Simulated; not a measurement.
**AlH− (doublet): PBE, r2SCAN, PBE0, B3LYP, wB97M-V, B2PLYP, RPA-PBE over vertical spin and charge gaps, aug-cc-pVTZ**

Aim: run AlH− (doublet) with these functionals over vertical spin and charge gaps, and hold them against the top wave-function level at the same points.

The runs use an electronic-structure code, Gaussian basis; aug-cc-pVTZ, all electrons in the functionals, frozen cores in the correlation of double hybrids and RPA.

Plan: PBE, r2SCAN, PBE0, B3LYP, wB97M-V, B2PLYP, RPA-PBE, at charge -1, doublet; charge -1, quartet; charge 0, singlet; charge 0, triplet.

9 further runs of the same task are left out: 2 for a known fault of the program, 2 that didn't finish, 5 set aside as unsound or not needed.

## Step 1: The system

The geometry is a PBE0/def2-TZVPD stationary point (not a proven minimum).

2 atoms, charge -1, spin multiplicity 2.

Atoms are counted from 1 here; the program's logs count them from 0.

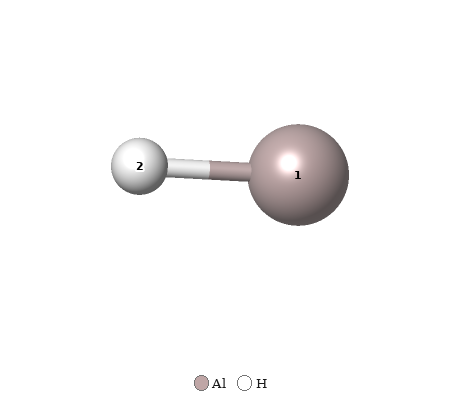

The structure; aluminium light grey, hydrogen white; atoms are numbered from 1 in the order of the file.

No dispersion term is added; wB97M-V holds VV10 nonlocal correlation. B3LYP takes the VWN-RPA correlation.

The geometry shown and the zero of energy belong to the point charge -1, doublet. The yardstick, UCCSDT(Q), and other wave-function levels (R restricted, U unrestricted, valence and pair active spaces) come from earlier runs.

## Step 2: PBE, charge -1, doublet

File in.yaml:

```yaml
crystal:
  periodic: [false, false, false]
  atoms:
    - {symbol: Al, position_ang: [0.000000, 0.000000, 0.000000]}
    - {symbol: H, position_ang: [0.000000, 0.000000, 1.706067]}
basis:
  gaussian: {orbitals: aug-cc-pVTZ}
total_charge: -1
magnetization: {spin_polarized: true, initial_magnetization: 1}
hamiltonian: {xc: {name: PBE}}
output: {orbitals: {seedname: orbitals}}
```

On the command line:

```bash
dft run in.yaml --threads 1 --pin off --events-out ev --progress --plain --max-ram 4096MiB --backend cpu
```

Output, shortened:

```text
Functional definition: PBE
  name "PBE"
  cite "Perdew, Burke & Ernzerhof, Phys. Rev. Lett. 77, 3865 (1996) doi:10.1103/PhysRevLett.77.3865"
  parent pbe
[...]
416 factors; their error is unknown
[...]
mean field -6608.37365594 eV, -242.8532525394 hartree, gradient 2.7e-5 eV, S^2 0.755003; 11 other end points of the search recorded, 0 dependent functions left out
reference -6608.37369317 eV, -242.8532539074 hartree; 8, 7 occupied and 65, 66 virtual orbitals, 416 factors
Total energy: -6608.37369317 eV, -242.8532539074 hartree
```

Wall time 3.9 s (1 thread of AMD EPYC 7R13, shared host).

From the report: ⟨S²⟩ of the determinant 0.755 (pure doublet: 0.75).

## Step 3: PBE, charge -1, quartet

in.yaml, as its differences from that of step 2:

```diff
@@ -8,3 +8,3 @@
 total_charge: -1
-magnetization: {spin_polarized: true, initial_magnetization: 1}
+magnetization: {spin_polarized: true, initial_magnetization: 3}
 hamiltonian: {xc: {name: PBE}}
```

The command is unchanged.

Output, shortened:

```text
Functional definition: PBE
  name "PBE"
  cite "Perdew, Burke & Ernzerhof, Phys. Rev. Lett. 77, 3865 (1996) doi:10.1103/PhysRevLett.77.3865"
  parent pbe
[...]
416 factors; their error is unknown
[...]
mean field -6607.11763911 eV, -242.8070947721 hartree, gradient 8.0e-5 eV, S^2 3.751047; 3 other end points of the search recorded, 0 dependent functions left out
reference -6607.11767699 eV, -242.8070961642 hartree; 9, 6 occupied and 64, 67 virtual orbitals, 416 factors
Total energy: -6607.11767699 eV, -242.8070961642 hartree
```

Run time: 1.8 s. Hardware: 1 thread of AMD EPYC 7R13, shared host.

From the report: ⟨S²⟩ of the determinant 3.751 (pure quartet: 3.75).

From charge -1, doublet: +29.0 kcal/mol.

## Step 4: PBE, charge 0, singlet

in.yaml, as its differences from that of step 3:

```diff
@@ -7,4 +7,3 @@
   gaussian: {orbitals: aug-cc-pVTZ}
-total_charge: -1
-magnetization: {spin_polarized: true, initial_magnetization: 3}
+magnetization: {spin_polarized: true, initial_magnetization: 0}
 hamiltonian: {xc: {name: PBE}}
```

Launched as before.

Output, shortened:

```text
Functional definition: PBE
  name "PBE"
  cite "Perdew, Burke & Ernzerhof, Phys. Rev. Lett. 77, 3865 (1996) doi:10.1103/PhysRevLett.77.3865"
  parent pbe
[...]
416 factors; their error is unknown
[...]
mean field -6607.99141487 eV, -242.8392054391 hartree, gradient 1.3e-5 eV, S^2 0.000000; 1 other end points of the search recorded, 0 dependent functions left out
reference -6607.99145708 eV, -242.8392069901 hartree; 7, 7 occupied and 66, 66 virtual orbitals, 416 factors
Total energy: -6607.99145708 eV, -242.8392069901 hartree
```

Run time: 0.95 s. Hardware: 1 thread of AMD EPYC 7R13, shared host.

From the report: ⟨S²⟩ of the determinant 0.000 (pure singlet: 0.00).

From charge -1, doublet: +8.8 kcal/mol.

## Step 5: PBE, charge 0, triplet

in.yaml, as its differences from that of step 4:

```diff
@@ -7,3 +7,3 @@
   gaussian: {orbitals: aug-cc-pVTZ}
-magnetization: {spin_polarized: true, initial_magnetization: 0}
+magnetization: {spin_polarized: true, initial_magnetization: 2}
 hamiltonian: {xc: {name: PBE}}
```

The command is unchanged.

Output, shortened:

```text
Functional definition: PBE
  name "PBE"
  cite "Perdew, Burke & Ernzerhof, Phys. Rev. Lett. 77, 3865 (1996) doi:10.1103/PhysRevLett.77.3865"
  parent pbe
[...]
416 factors; their error is unknown
[...]
mean field -6606.27204229 eV, -242.7760196620 hartree, gradient 3.6e-6 eV, S^2 2.003213; 1 other end points of the search recorded, 0 dependent functions left out
reference -6606.27210491 eV, -242.7760219633 hartree; 8, 6 occupied and 65, 67 virtual orbitals, 416 factors
Total energy: -6606.27210491 eV, -242.7760219633 hartree
```

It took 1.1 s on 1 thread of AMD EPYC 7R13, shared host.

From the report: ⟨S²⟩ of the determinant 2.003 (pure triplet: 2.00).

From charge -1, doublet: +48.5 kcal/mol.

## Step 6: r2SCAN, charge -1, doublet

File in.yaml:

```yaml
crystal:
  periodic: [false, false, false]
  atoms:
    - {symbol: Al, position_ang: [0.000000, 0.000000, 0.000000]}
    - {symbol: H, position_ang: [0.000000, 0.000000, 1.706067]}
basis:
  gaussian: {orbitals: aug-cc-pVTZ}
total_charge: -1
magnetization: {spin_polarized: true, initial_magnetization: 1}
hamiltonian: {xc: {name: r2SCAN}}
```

Same command.

Output, shortened:

```text
Functional definition: r2SCAN
  name "r2SCAN"
  cite "Furness, Kaplan, Ning, Perdew & Sun, J. Phys. Chem. Lett. 11, 8208 (2020) doi:10.1021/acs.jpclett.0c02405"
  cite "Furness, Kaplan, Ning, Perdew & Sun, J. Phys. Chem. Lett. 11, 9248 (2020) doi:10.1021/acs.jpclett.0c03077"
  parent r2scan
[...]
416 factors; their error is unknown
[...]
mean field -6611.29619718 eV, -242.9606539490 hartree, gradient 1.2e-5 eV, S^2 0.761142; 7 other end points of the search recorded, 0 dependent functions left out
reference -6611.29629313 eV, -242.9606574749 hartree; 8, 7 occupied and 65, 66 virtual orbitals, 416 factors
Total energy: -6611.29629313 eV, -242.9606574749 hartree
```

It took 7.5 s on 1 thread of AMD EPYC 7R13, shared host.

From the report: ⟨S²⟩ of the determinant 0.761 (pure doublet: 0.75).

## Step 7: r2SCAN, charge -1, quartet

in.yaml, as its differences from that of step 6:

```diff
@@ -8,3 +8,4 @@
 total_charge: -1
-magnetization: {spin_polarized: true, initial_magnetization: 1}
+magnetization: {spin_polarized: true, initial_magnetization: 3}
 hamiltonian: {xc: {name: r2SCAN}}
+output: {forces: true}
```

Same command.

Output, shortened:

```text
Functional definition: r2SCAN
  name "r2SCAN"
  cite "Furness, Kaplan, Ning, Perdew & Sun, J. Phys. Chem. Lett. 11, 8208 (2020) doi:10.1021/acs.jpclett.0c02405"
  cite "Furness, Kaplan, Ning, Perdew & Sun, J. Phys. Chem. Lett. 11, 9248 (2020) doi:10.1021/acs.jpclett.0c03077"
  parent r2scan
[...]
416 factors; their error is unknown
[...]
mean field -6610.22157002 eV, -242.9211621290 hartree, gradient 6.8e-6 eV, S^2 3.752005; 0 other end points of the search recorded, 0 dependent functions left out
[...]
reference -6610.22165099 eV, -242.9211651046 hartree; 9, 6 occupied and 64, 67 virtual orbitals, 416 factors
Total energy: -6610.22165099 eV, -242.9211651046 hartree
Atom 0 at     0.000000     0.000000     0.000000 Å, force     0.000000     0.000000     0.813615 eV/Å
Atom 1 at     0.000000     0.000000     1.706067 Å, force    -0.000000    -0.000000    -0.813615 eV/Å
Dipole moment:     0.000000     0.000000    -0.015568 e Å
```

It took 2.2 s on 1 thread of AMD EPYC 7R13, shared host.

From the report: ⟨S²⟩ of the determinant 3.752 (pure quartet: 3.75).

From charge -1, doublet: +24.8 kcal/mol.

## Step 8: r2SCAN, charge 0, singlet

File in.yaml:

```yaml
crystal:
  periodic: [false, false, false]
  atoms:
    - {symbol: Al, position_ang: [0.000000, 0.000000, 0.000000]}
    - {symbol: H, position_ang: [0.000000, 0.000000, 1.706067]}
basis:
  gaussian: {orbitals: aug-cc-pVTZ}
magnetization: {spin_polarized: true, initial_magnetization: 0}
hamiltonian: {xc: {name: r2SCAN}}
```

Launched as before.

Output, shortened:

```text
Functional definition: r2SCAN
  name "r2SCAN"
  cite "Furness, Kaplan, Ning, Perdew & Sun, J. Phys. Chem. Lett. 11, 8208 (2020) doi:10.1021/acs.jpclett.0c02405"
  cite "Furness, Kaplan, Ning, Perdew & Sun, J. Phys. Chem. Lett. 11, 9248 (2020) doi:10.1021/acs.jpclett.0c03077"
  parent r2scan
[...]
416 factors; their error is unknown
[...]
mean field -6610.85661221 eV, -242.9444994991 hartree, gradient 1.9e-5 eV, S^2 0.000000; 1 other end points of the search recorded, 0 dependent functions left out
reference -6610.85662887 eV, -242.9445001113 hartree; 7, 7 occupied and 66, 66 virtual orbitals, 416 factors
Total energy: -6610.85662887 eV, -242.9445001113 hartree
```

Run time: 3.2 s. Hardware: 1 thread of AMD EPYC 7R13, shared host.

From the report: ⟨S²⟩ of the determinant 0.000 (pure singlet: 0.00).

From charge -1, doublet: +10.1 kcal/mol.

## Step 9: r2SCAN, charge 0, triplet

in.yaml, as its differences from that of step 8:

```diff
@@ -7,3 +7,3 @@
   gaussian: {orbitals: aug-cc-pVTZ}
-magnetization: {spin_polarized: true, initial_magnetization: 0}
+magnetization: {spin_polarized: true, initial_magnetization: 2}
 hamiltonian: {xc: {name: r2SCAN}}
```

Launched as before.

Output, shortened:

```text
Functional definition: r2SCAN
  name "r2SCAN"
  cite "Furness, Kaplan, Ning, Perdew & Sun, J. Phys. Chem. Lett. 11, 8208 (2020) doi:10.1021/acs.jpclett.0c02405"
  cite "Furness, Kaplan, Ning, Perdew & Sun, J. Phys. Chem. Lett. 11, 9248 (2020) doi:10.1021/acs.jpclett.0c03077"
  parent r2scan
[...]
416 factors; their error is unknown
[...]
mean field -6609.33065402 eV, -242.8884215700 hartree, gradient 3.3e-5 eV, S^2 2.007095; 1 other end points of the search recorded, 0 dependent functions left out
reference -6609.33067308 eV, -242.8884222703 hartree; 8, 6 occupied and 65, 67 virtual orbitals, 416 factors
Total energy: -6609.33067308 eV, -242.8884222703 hartree
```

It took 2.2 s on 1 thread of AMD EPYC 7R13, shared host.

From the report: ⟨S²⟩ of the determinant 2.007 (pure triplet: 2.00).

From charge -1, doublet: +45.3 kcal/mol.

## Step 10: PBE0, charge -1, doublet

File in.yaml:

```yaml
crystal:
  periodic: [false, false, false]
  atoms:
    - {symbol: Al, position_ang: [0.000000, 0.000000, 0.000000]}
    - {symbol: H, position_ang: [0.000000, 0.000000, 1.706067]}
basis:
  gaussian: {orbitals: aug-cc-pVTZ}
total_charge: -1
magnetization: {spin_polarized: true, initial_magnetization: 1}
hamiltonian: {xc: {name: PBE0}}
output: {orbitals: {seedname: orbitals}}
```

The command is unchanged.

Output, shortened:

```text
Functional definition: PBE0
  name "PBE0"
  cite "Adamo & Barone, J. Chem. Phys. 110, 6158 (1999) doi:10.1063/1.478522"
  cite "Perdew, Burke & Ernzerhof, Phys. Rev. Lett. 77, 3865 (1996) doi:10.1103/PhysRevLett.77.3865"
  parent pbe
[...]
419 factors; their error is unknown
[...]
mean field -6608.97455221 eV, -242.8753350697 hartree, gradient 2.6e-5 eV, S^2 0.757355; 8 other end points of the search recorded, 0 dependent functions left out
reference -6608.97458160 eV, -242.8753361500 hartree; 8, 7 occupied and 65, 66 virtual orbitals, 419 factors
Total energy: -6608.97458160 eV, -242.8753361500 hartree
```

Run time: 3.5 s. Hardware: 1 thread of AMD EPYC 7R13, shared host.

From the report: ⟨S²⟩ of the determinant 0.757 (pure doublet: 0.75).

## Step 11: PBE0, charge -1, quartet

in.yaml, as its differences from that of step 10:

```diff
@@ -8,4 +8,4 @@
 total_charge: -1
-magnetization: {spin_polarized: true, initial_magnetization: 1}
+magnetization: {spin_polarized: true, initial_magnetization: 3}
 hamiltonian: {xc: {name: PBE0}}
-output: {orbitals: {seedname: orbitals}}
+output: {forces: true, orbitals: {seedname: orbitals}}
```

Same command.

Output, shortened:

```text
Functional definition: PBE0
  name "PBE0"
  cite "Adamo & Barone, J. Chem. Phys. 110, 6158 (1999) doi:10.1063/1.478522"
  cite "Perdew, Burke & Ernzerhof, Phys. Rev. Lett. 77, 3865 (1996) doi:10.1103/PhysRevLett.77.3865"
  parent pbe
[...]
419 factors; their error is unknown
[...]
mean field -6607.74163730 eV, -242.8300262827 hartree, gradient 9.0e-6 eV, S^2 3.751702; 3 other end points of the search recorded, 0 dependent functions left out
[...]
reference -6607.74166812 eV, -242.8300274151 hartree; 9, 6 occupied and 64, 67 virtual orbitals, 419 factors
Total energy: -6607.74166812 eV, -242.8300274151 hartree
Atom 0 at     0.000000     0.000000     0.000000 Å, force    -0.000000     0.000000     0.802090 eV/Å
Atom 1 at     0.000000     0.000000     1.706067 Å, force     0.000000    -0.000000    -0.802090 eV/Å
Dipole moment:     0.000000     0.000000     0.009880 e Å
```

It took 1.9 s on 1 thread of AMD EPYC 7R13, shared host.

From the report: ⟨S²⟩ of the determinant 3.752 (pure quartet: 3.75).

From charge -1, doublet: +28.4 kcal/mol.

Orbitals, density, ELF and potential are computed afterwards from the orbital file.

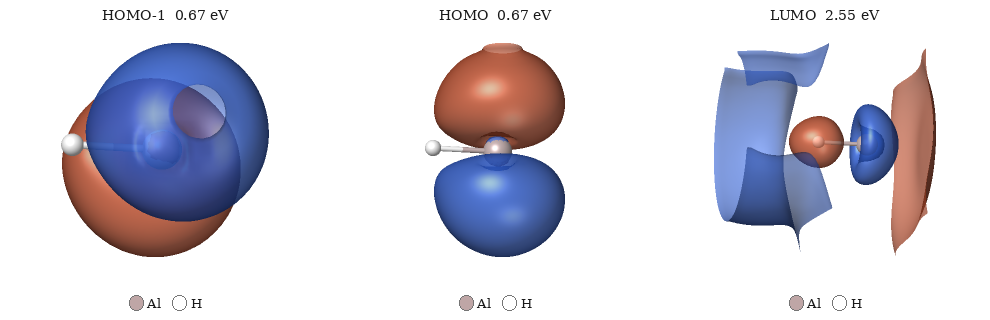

Frontier orbitals at PBE0/aug-cc-pVTZ (alpha spin); each surface holds 70 % of the orbital's density, blue and red mark the sign. The HOMO-1 is diffuse and is cut off by the edge of the grid. The HOMO is diffuse and is cut off by the edge of the grid. The LUMO is diffuse and is cut off by the edge of the grid.

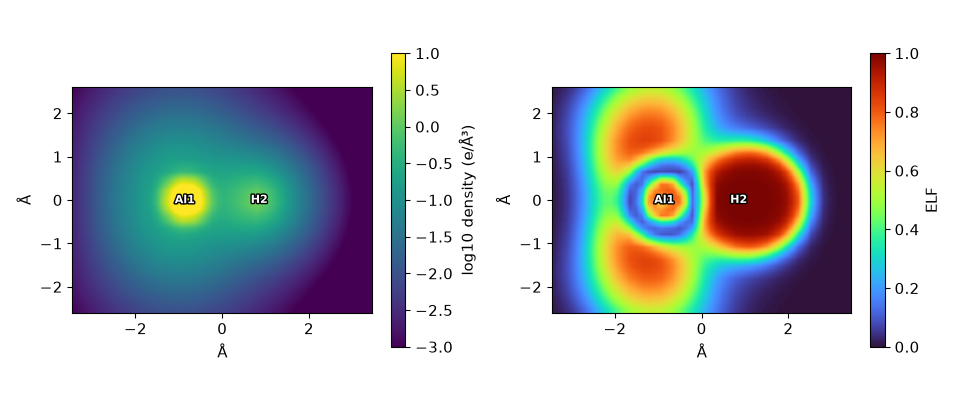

Density (left) and ELF (right) in a plane through or near 2 of the atoms.

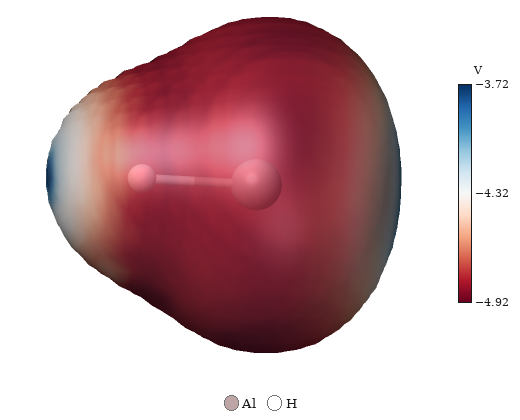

The potential that a unit positive charge feels on the 0.002 e/bohr³ surface, from -4.92 to -3.72 V.

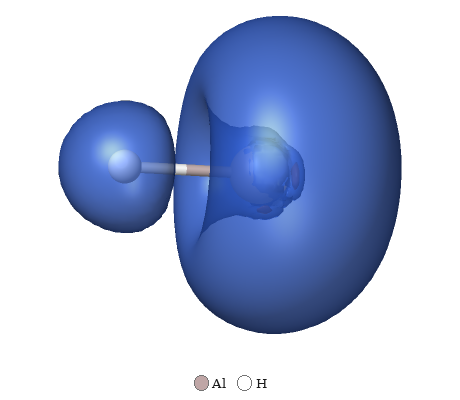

Spin density at ±0.03 e/Å³ (alpha excess blue, beta excess red).

## Step 12: PBE0, charge 0, singlet

File in.yaml:

```yaml
crystal:
  periodic: [false, false, false]
  atoms:
    - {symbol: Al, position_ang: [0.000000, 0.000000, 0.000000]}
    - {symbol: H, position_ang: [0.000000, 0.000000, 1.706067]}
basis:
  gaussian: {orbitals: aug-cc-pVTZ}
magnetization: {spin_polarized: true, initial_magnetization: 0}
hamiltonian: {xc: {name: PBE0}}
output: {orbitals: {seedname: orbitals}}
```

Launched as before.

Output, shortened:

```text
Functional definition: PBE0
  name "PBE0"
  cite "Adamo & Barone, J. Chem. Phys. 110, 6158 (1999) doi:10.1063/1.478522"
  cite "Perdew, Burke & Ernzerhof, Phys. Rev. Lett. 77, 3865 (1996) doi:10.1103/PhysRevLett.77.3865"
  parent pbe
[...]
419 factors; their error is unknown
[...]
mean field -6608.62574812 eV, -242.8625167562 hartree, gradient 1.6e-5 eV, S^2 0.000000; 1 other end points of the search recorded, 0 dependent functions left out
reference -6608.62577797 eV, -242.8625178528 hartree; 7, 7 occupied and 66, 66 virtual orbitals, 419 factors
Total energy: -6608.62577797 eV, -242.8625178528 hartree
```

Wall time 1.8 s (1 thread of AMD EPYC 7R13, shared host).

From the report: ⟨S²⟩ of the determinant 0.000 (pure singlet: 0.00).

From charge -1, doublet: +8.0 kcal/mol.

## Step 13: PBE0, charge 0, triplet

in.yaml, as its differences from that of step 12:

```diff
@@ -7,3 +7,3 @@
   gaussian: {orbitals: aug-cc-pVTZ}
-magnetization: {spin_polarized: true, initial_magnetization: 0}
+magnetization: {spin_polarized: true, initial_magnetization: 2}
 hamiltonian: {xc: {name: PBE0}}
```

The command is unchanged.

Output, shortened:

```text
Functional definition: PBE0
  name "PBE0"
  cite "Adamo & Barone, J. Chem. Phys. 110, 6158 (1999) doi:10.1063/1.478522"
  cite "Perdew, Burke & Ernzerhof, Phys. Rev. Lett. 77, 3865 (1996) doi:10.1103/PhysRevLett.77.3865"
  parent pbe
[...]
419 factors; their error is unknown
[...]
mean field -6606.92690931 eV, -242.8000855813 hartree, gradient 4.3e-5 eV, S^2 2.005609; 1 other end points of the search recorded, 0 dependent functions left out
reference -6606.92694834 eV, -242.8000870154 hartree; 8, 6 occupied and 65, 67 virtual orbitals, 419 factors
Total energy: -6606.92694834 eV, -242.8000870154 hartree
```

Wall time 1.1 s (1 thread of AMD EPYC 7R13, shared host).

From the report: ⟨S²⟩ of the determinant 2.006 (pure triplet: 2.00).

From charge -1, doublet: +47.2 kcal/mol.

## Step 14: B3LYP, charge -1, doublet

File in.yaml:

```yaml
crystal:
  periodic: [false, false, false]
  atoms:
    - {symbol: Al, position_ang: [0.000000, 0.000000, 0.000000]}
    - {symbol: H, position_ang: [0.000000, 0.000000, 1.706067]}
basis:
  gaussian: {orbitals: aug-cc-pVTZ}
total_charge: -1
magnetization: {spin_polarized: true, initial_magnetization: 1}
hamiltonian: {xc: {name: B3LYP}}
```

Same command.

Output, shortened:

```text
Functional definition: B3LYP
  name "B3LYP"
  cite "Stephens, Devlin, Chabalowski & Frisch, J. Phys. Chem. 98, 11623 (1994) doi:10.1021/j100096a001"
  cite "Becke, Phys. Rev. A 38, 3098 (1988) doi:10.1103/PhysRevA.38.3098"
  cite "Lee, Yang & Parr, Phys. Rev. B 37, 785 (1988) doi:10.1103/PhysRevB.37.785"
  cite "Vosko, Wilk & Nusair, Can. J. Phys. 58, 1200 (1980) doi:10.1139/p80-159"
[...]
419 factors; their error is unknown
[...]
mean field -6612.86460518 eV, -243.0182918797 hartree, gradient 8.7e-6 eV, S^2 0.754057; 8 other end points of the search recorded, 0 dependent functions left out
reference -6612.86476804 eV, -243.0182978649 hartree; 8, 7 occupied and 65, 66 virtual orbitals, 419 factors
Total energy: -6612.86476804 eV, -243.0182978649 hartree
```

Wall time 3 s (1 thread of AMD EPYC 7R13, shared host).

From the report: ⟨S²⟩ of the determinant 0.754 (pure doublet: 0.75).

## Step 15: B3LYP, charge -1, quartet

in.yaml, as its differences from that of step 14:

```diff
@@ -8,3 +8,3 @@
 total_charge: -1
-magnetization: {spin_polarized: true, initial_magnetization: 1}
+magnetization: {spin_polarized: true, initial_magnetization: 3}
 hamiltonian: {xc: {name: B3LYP}}
```

Launched as before.

Output, shortened:

```text
Functional definition: B3LYP
  name "B3LYP"
  cite "Stephens, Devlin, Chabalowski & Frisch, J. Phys. Chem. 98, 11623 (1994) doi:10.1021/j100096a001"
  cite "Becke, Phys. Rev. A 38, 3098 (1988) doi:10.1103/PhysRevA.38.3098"
  cite "Lee, Yang & Parr, Phys. Rev. B 37, 785 (1988) doi:10.1103/PhysRevB.37.785"
  cite "Vosko, Wilk & Nusair, Can. J. Phys. 58, 1200 (1980) doi:10.1139/p80-159"
[...]
419 factors; their error is unknown
[...]
mean field -6611.33897408 eV, -242.9622259709 hartree, gradient 7.5e-6 eV, S^2 3.752156; 3 other end points of the search recorded, 0 dependent functions left out
reference -6611.33912776 eV, -242.9622316185 hartree; 9, 6 occupied and 64, 67 virtual orbitals, 419 factors
Total energy: -6611.33912776 eV, -242.9622316185 hartree
```

It took 1.8 s on 1 thread of AMD EPYC 7R13, shared host.

From the report: ⟨S²⟩ of the determinant 3.752 (pure quartet: 3.75).

From charge -1, doublet: +35.2 kcal/mol.

## Step 16: B3LYP, charge 0, singlet

in.yaml, as its differences from that of step 15:

```diff
@@ -7,4 +7,3 @@
   gaussian: {orbitals: aug-cc-pVTZ}
-total_charge: -1
-magnetization: {spin_polarized: true, initial_magnetization: 3}
+magnetization: {spin_polarized: true, initial_magnetization: 0}
 hamiltonian: {xc: {name: B3LYP}}
```

Same command.

Output, shortened:

```text
Functional definition: B3LYP
  name "B3LYP"
  cite "Stephens, Devlin, Chabalowski & Frisch, J. Phys. Chem. 98, 11623 (1994) doi:10.1021/j100096a001"
  cite "Becke, Phys. Rev. A 38, 3098 (1988) doi:10.1103/PhysRevA.38.3098"
  cite "Lee, Yang & Parr, Phys. Rev. B 37, 785 (1988) doi:10.1103/PhysRevB.37.785"
  cite "Vosko, Wilk & Nusair, Can. J. Phys. 58, 1200 (1980) doi:10.1139/p80-159"
[...]
419 factors; their error is unknown
[...]
mean field -6612.56670471 eV, -243.0073442393 hartree, gradient 5.2e-6 eV, S^2 0.000000; 1 other end points of the search recorded, 0 dependent functions left out
reference -6612.56690339 eV, -243.0073515408 hartree; 7, 7 occupied and 66, 66 virtual orbitals, 419 factors
Total energy: -6612.56690339 eV, -243.0073515408 hartree
```

Run time: 1.1 s. Hardware: 1 thread of AMD EPYC 7R13, shared host.

From the report: ⟨S²⟩ of the determinant 0.000 (pure singlet: 0.00).

From charge -1, doublet: +6.9 kcal/mol.

## Step 17: B3LYP, charge 0, triplet

in.yaml, as its differences from that of step 16:

```diff
@@ -7,3 +7,3 @@
   gaussian: {orbitals: aug-cc-pVTZ}
-magnetization: {spin_polarized: true, initial_magnetization: 0}
+magnetization: {spin_polarized: true, initial_magnetization: 2}
 hamiltonian: {xc: {name: B3LYP}}
```

Same command.

Output, shortened:

```text
Functional definition: B3LYP
  name "B3LYP"
  cite "Stephens, Devlin, Chabalowski & Frisch, J. Phys. Chem. 98, 11623 (1994) doi:10.1021/j100096a001"
  cite "Becke, Phys. Rev. A 38, 3098 (1988) doi:10.1103/PhysRevA.38.3098"
  cite "Lee, Yang & Parr, Phys. Rev. B 37, 785 (1988) doi:10.1103/PhysRevB.37.785"
  cite "Vosko, Wilk & Nusair, Can. J. Phys. 58, 1200 (1980) doi:10.1139/p80-159"
[...]
419 factors; their error is unknown
[...]
mean field -6610.64138155 eV, -242.9365899184 hartree, gradient 3.5e-5 eV, S^2 2.005506; 1 other end points of the search recorded, 0 dependent functions left out
reference -6610.64159808 eV, -242.9365978757 hartree; 8, 6 occupied and 65, 67 virtual orbitals, 419 factors
Total energy: -6610.64159808 eV, -242.9365978757 hartree
```

Run time: 1.4 s. Hardware: 1 thread of AMD EPYC 7R13, shared host.

From the report: ⟨S²⟩ of the determinant 2.006 (pure triplet: 2.00).

From charge -1, doublet: +51.3 kcal/mol.

(Continued in part 2 of 2.)
